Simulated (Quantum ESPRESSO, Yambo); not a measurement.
# MoSe2 (P6_3/mmc): G0W0 with Yambo, start to end, part 3 of 3

Wanted: ground state, empty states, screening and self-energy for MoSe2 (P6_3/mmc).

Quantum ESPRESSO 7.5 and Yambo 5.3.0; PBE and many-body steps on it, plane waves. Known limits of the many-body steps: not at the basis limit; no spin-orbit coupling; coarse k mesh.

So far. Step 3 (Bands along the symmetry lines): The gap is 0.843 eV, as in the run before at this level. Step 4 (Empty states on the mesh, 3×3×1 mesh, 158 bands): On this mesh the gap is 1.184 eV. The earlier step found 0.843 eV, so this mesh misses an edge.

The database entry behind the starting cell has ideal inner coordinates that were not refined, so it need not match the best structure at ambient conditions.

## Step 6: Screening and self-energy, 3×3×1 mesh, 158 bands, screening to 95.2 eV

G0W0 replaces the xc potential by the self-energy, built once from these orbitals. Only a window of levels is corrected, while the sums run over the empty bands that the input names.

This step: G0W0 on PBE, plane waves, norm-conserving pseudopotentials.

Contents of gw1.in:

```
HF_and_locXC
gw0
dyson
ppa
em1d
rim_cut
RandQpts= 1000000
RandGvec= 1 RL
EXXRLvcs= 104 Ry
VXCRLvcs= 416 Ry
Chimod= "HARTREE"
% BndsRnXp
 1 | 158 |
%
NGsBlkXp= 7 Ry
% LongDrXp
 1 | 1 | 1 |
%
% GbndRnge
 1 | 158 |
%
DysSolver= "n"
ExtendOut
PPAPntXp= 27.21138 eV
% QPkrange
 1 | 1 | 61 | 64 |
 3 | 3 | 61 | 64 |
%
```

Command:

```console
OMP_NUM_THREADS=2 mpirun -n 4 yambo -F gw1.in -J gw1 -C gw1 > gw1.log
```

Log:

```text
 Yambo, version 5.3.0

 [02] CORE Variables Setup
 =========================

  [... cell, symmetries and grids as in the set-up ...]

  [02.05] Energies & Occupations
  ==============================

  [X] === General ===
  [X] Electronic Temperature                        :  0.000000  0.000000 [eV K]
  [X] Bosonic    Temperature                        :  0.000000  0.000000 [eV K]
  [X] Finite Temperature mode                       : no
  [X] El. density                                   :  0.10267E+25 [cm-3]
  [X] Fermi Level                                   :  13.56666 [eV]

  [X] === Gaps and Widths ===
  [X] Conduction Band Min                           :  1.183936 [eV]
  [X] Valence Band Max                              :  0.000000 [eV]
  [X] Filled Bands                                  :   62
  [X] Empty Bands                                   :   63  158
  [X] Direct Gap                                    :  1.441689 [eV]
  [X] Direct Gap localized at k                     :  3
  [X] Indirect Gap                                  :  1.183936 [eV]
  [X] Indirect Gap between kpts                     :  1  3
  [X] Last valence band width                       :  1.264848 [eV]
  [X] 1st conduction band width                     :  1.309470 [eV]

 [03] Transferred momenta grid and indexing
 ==========================================

 IBZ Q-points                                      :  3
 BZ  Q-points                                      :   9

 K/Q-points units:
 rlu = crystal or reduced units; cc = cartesian coordinates; iku = interal k-units

 Q [1]          [rlu]:  0.000000  0.000000  0.000000
 Q [2]          [rlu]: -0.83903E-17  0.33333       0.0000
 Q [3]          [rlu]:  0.333333  0.333333  0.000000

 [04] Coloumb potential Random Integration (RIM)
 ===============================================

  [04.01] RIM initialization
  ==========================

  * Diagonal components only detected *

  8 x (sBL volume)        :  0.270524 [a.u.]
  sBZ random points       :  1000000
  Points outside the sBZ  :   7981908
  RL volume               :  0.304340 [a.u.]
  Integrated volume       :  0.305030 [a.u.]

  [04.02] RIM integrals
  =====================

  Gamma point sphere radius             :  0.117315 [a.u.]
  Points outside the sphere             :   799865
  [Int_sBZ(q=0) 1/q^2]*(Vol_sBZ)^(-1/3) =:  7.613050
                                 should be <:  7.795600

  Summary of Coulomb integrals for non-metallic bands |Q|[au] RIM/Bare

  Q [1] 0.100000E-4 0.976583 * Q [2] 0.389222 1.110879
  Q [3] 0.674152 1.037922

 [05] Dipoles
 ============

  [05.01] Setup: observables and procedures
  =========================================

  [WARNING] [x,Vnl] slows the Dipoles computation. To neglect it rename the ns.kb_pp file

 [06] Dynamic Dielectric Matrix (PPA)
 ====================================

 [WR./gw1//ndb.pp]---------------------------------------------------------------
  Brillouin Zone Q/K grids (IBZ/BZ)                :   3   9   3   9
  RL vectors                                       :  17459 [WF]
  Coulomb cutoff potential                         : none
  Electronic Temperature                           :  0.000000 [K]
  Bosonic    Temperature                           :  0.000000 [K]
  PPA    diel. fun.  energies                      : Perdew, Burke & Ernzerhof(X)+Perdew, Burke & Ernzerhof(C)
  wavefunctions                                    : Perdew, Burke & Ernzerhof(X)+Perdew, Burke & Ernzerhof(C)
  Global Gauge                                     : length
  X matrix size                                    :  279
  X band range                                     :    1  158
  X e/h energy range                               : -1.000000 -1.000000 [eV]
  X Time ordering                                  : R
  X Hxc Kernel                                     : HARTREE
  X Drude frequency                                :  0.000000  0.000000
  X poles                                          :  100.0000 [o/o]
  RL vectors in the sum                            :  17459
  [r,Vnl] included                                 : yes
  Field direction                                  :  0.577350E-5  0.577350E-5  0.577350E-5
  BZ energy Double Grid                            : no
  BZ energy DbGd points                            : 0
  BZ Q point size factor                           : -1.000000
  X Optical Averaged directions                    : none

 [07] Local Exchange-Correlation + Non-Local Fock
 ================================================

 [VXC] Plane waves :  116841
 [EXS] Plane waves :  14605

 QP @ state[ 1 ] K range:  1  1
 QP @ state[ 1 ] b range:   61   64
 QP @ state[ 2 ] K range:  3  3
 QP @ state[ 2 ] b range:   61   64

 [xc] Functional : Perdew, Burke & Ernzerhof(X)+Perdew, Burke & Ernzerhof(C)
 [xc] LIBXC used to calculate xc functional
  PP Number of Atomic Species                      :  2
  NLCC RL compoments                               :  116841
  PP Number of Atomic Species                      :  2
  NLCC RL compoments                               :  116841

 [xc] E_xc :  -116.8913 [Ha]
      E_xc :  -233.7827 [Ry]

  Local XC kind (lXC) : Perdew, Burke & Ernzerhof(X)+Perdew, Burke & Ernzerhof(C)
  Non-Local XC kind (nlXC) : Hartree-Fock

  Corrections @ K [1] :  [eV]
 <61|nlXC|61> = -16.92666 -0.64150E-17 <61|lXC|61> = -14.86144 -0.18882E-15
 <62|nlXC|62> = -17.34485  0.84139E-17 <62|lXC|62> = -16.90853  0.37763E-15
 <63|nlXC|63> = -11.96661 -0.28927E-17 <63|lXC|63> = -16.45466  0.28323E-15
 <64|nlXC|64> = -11.96658 -0.59177E-17 <64|lXC|64> = -16.45464  0.37763E-15

  Corrections @ K [3] :  [eV]
 <61|nlXC|61> = -16.93107  0.26146E-17 <61|lXC|61> = -16.11876  0.94408E-16
 <62|nlXC|62> = -17.41808  0.68539E-17 <62|lXC|62> = -16.69631  0.18882E-15
 <63|nlXC|63> = -12.82701 -0.66048E-17 <63|lXC|63> = -17.61151 -0.16959E-24
 <64|nlXC|64> = -12.82701 -0.24282E-17 <64|lXC|64> = -17.61151  0.94408E-16

  [07.01] Hartree-Fock occupations report
  =======================================

  [Hartree-Fock] === General ===
  [Hartree-Fock] Electronic Temperature             :  0.000000  0.000000 [eV K]
  [Hartree-Fock] Bosonic    Temperature             :  0.000000  0.000000 [eV K]
  [Hartree-Fock] Finite Temperature mode            : no
  [Hartree-Fock] El. density                        :  0.10267E+25 [cm-3]
  [Hartree-Fock] Fermi Level                        :  13.56666 [eV]

  [Hartree-Fock] === Gaps and Widths ===
  [Hartree-Fock] Conduction Band Min                :  1.293333 [eV]
  [Hartree-Fock] Valence Band Max                   : -0.436313 [eV]
  [Hartree-Fock] Filled Bands                       :   62
  [Hartree-Fock] Empty Bands                        :   63  158
  [Hartree-Fock] Direct Gap                         :  2.558181 [eV]
  [Hartree-Fock] Direct Gap localized at k          :  2
  [Hartree-Fock] Indirect Gap                       :  1.729646 [eV]
  [Hartree-Fock] Indirect Gap between kpts          :  1  2
  [Hartree-Fock] Last valence band width            :  0.828535 [eV]
  [Hartree-Fock] 1st conduction band width          :  5.688128 [eV]

 [08] Dyson equation: Newton solver
 ==================================

  [08.01] G0W0 (W PPA)
  ====================

  [  GW  ] Bands range     :    1  158
  [GW/PPA] G damping       :  0.100000 [eV]

  QP @ state[ 1 ] K range:  1  1
  QP @ state[ 1 ] b range:   61   64
  QP @ state[ 2 ] K range:  3  3
  QP @ state[ 2 ] b range:   61   64

   Sc/G bands                                       :    1  158
   Sc/G damping                                     :  0.100000 ev
   Sc bands terminator                              : no
   Sx RL components                                 :  14605

   QP @ state[ 1 ] K range                          :  1  1
   QP @ state[ 1 ] b range                          :   61   64
   QP @ state[ 2 ] K range                          :  3  3
   QP @ state[ 2 ] b range                          :   61   64
   GF energies kind                                 : Perdew, Burke & Ernzerhof(X)+Perdew, Burke & Ernzerhof(C)
   GF WF`s kind                                     : Perdew, Burke & Ernzerhof(X)+Perdew, Burke & Ernzerhof(C)
   Xs energies kind                                 : Perdew, Burke & Ernzerhof(X)+Perdew, Burke & Ernzerhof(C)
   Xs WF`s kind                                     : Perdew, Burke & Ernzerhof(X)+Perdew, Burke & Ernzerhof(C)

 [11] Game Over & Game summary
```

Numbers from this step:

* G0W0 gap on the points computed: 1.734 eV
* starting gap on the mesh: 1.184 eV
* k of the valence top: 0, 0, 0
* k of the conduction bottom: 0.3333, 0.3333, 0
* least direct G0W0 gap on the computed points: 1.990 eV
* Z at the valence top: 0.7831
* Z at the conduction bottom: 0.7759

The gap on the mesh goes from 1.18 eV to 1.73 eV, a correction of +0.55 eV. The start differs from the 0.84 eV found before because the two sample other k points.

Limits: finite bands, cutoff and mesh; no spin-orbit coupling; coarse k mesh. v1 is the top filled band, c1 the lowest empty one. The levels before and after the correction (eV, zero at the valence-band top of each column):

```csv
,conduction bottom,valence top
Kohn-Sham,1.18,0.00
G0W0,1.73,0.00
```

```csv
,level,energy (eV)
Kohn-Sham,Γ v2,-0.758
Kohn-Sham,Γ v1,0.000
Kohn-Sham,Γ c1-c2,2.493
Kohn-Sham,(0.333 0.333 0) v2,-0.469
Kohn-Sham,(0.333 0.333 0) v1,-0.258
Kohn-Sham,(0.333 0.333 0) c1-c2,1.184
G0W0,Γ v2,-1.159
G0W0,Γ v1,0.000
G0W0,Γ c1-c2,2.947
G0W0,(0.333 0.333 0) v2,-0.531
G0W0,(0.333 0.333 0) v1,-0.256
G0W0,(0.333 0.333 0) c1-c2,1.734
```

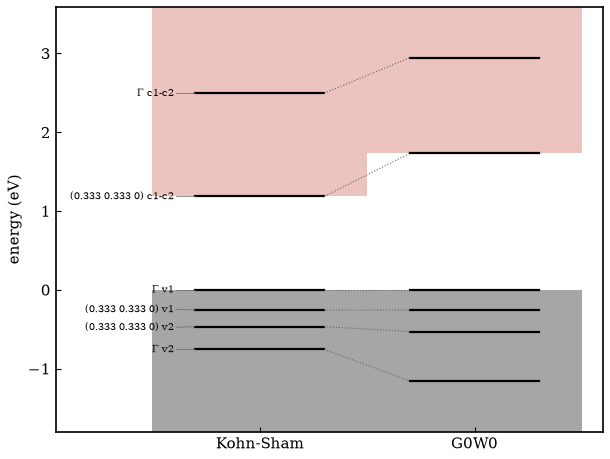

Levels before and after the correction. Shaded: valence and conduction bands.

## Step 7: Where the time went

Times are wall times on the hardware named with each run, good to a factor of about two.

```csv
step,time,memory (GiB)
ground state,61 s,1.7
bands along the symmetry lines,52 s,1.5
empty states on the mesh,16 s,1.1
```

## Step 8: Outcome

```
PBE gap                              : 0.84 eV, indirect
G0W0 gap on the mesh                 : 1.73 eV
G0W0 gap over the zone (rigid shift) : 1.39 eV
GW settings                          : 3×3×1 mesh, 158 bands, screening to 95.2 eV, Godby-Needs plasmon pole
known limits                         : not at the basis limit; no spin-orbit coupling; coarse k mesh
```

What this shows: G0W0 moves the gap on the mesh from 1.18 eV to 1.73 eV (+0.55 eV), with Z of 0.78 and 0.78 at the edges. The mesh misses the band edges by 0.34 eV in all; a rigid shift gives 1.39 eV for the zone. Only 2 of the mesh's irreducible points were corrected, so a valley elsewhere could overtake. Bands and cutoff are finite, so the gap is not at the basis limit. The miss can reach some tenths of an eV and take either sign; the mesh is an error of its own. In the G0W0 run levels were corrected at 2 k points alone, so a gap called «on the mesh» is the least over those, and an edge elsewhere would be missed. A denser mesh or path gives a starting gap of 0.84 eV: the GW mesh misses a band edge, so its gaps are not the fundamental one. The 3×3×1 mesh is coarse for this cell, which bears on the long-range parts of exchange and screening. The many-body steps are scalar-relativistic: spin-orbit coupling is not in them.

[Paths, hosts, dates, memory and timing lines, banners, echoed tables and standing remarks are left out of the program output.]

[Logs are printed without paths, hosts, clocks, repeated set-up lines and the standing remarks that a program may print on its own settings, such as how far it seeks lower states.]

[Runs of the session that timed out or met a known fault of the program may be left out.]

[Hosts, paths, dates, database ids (printed as entryN), source tags and the programs' standing remarks are cut or masked in the printed files.]
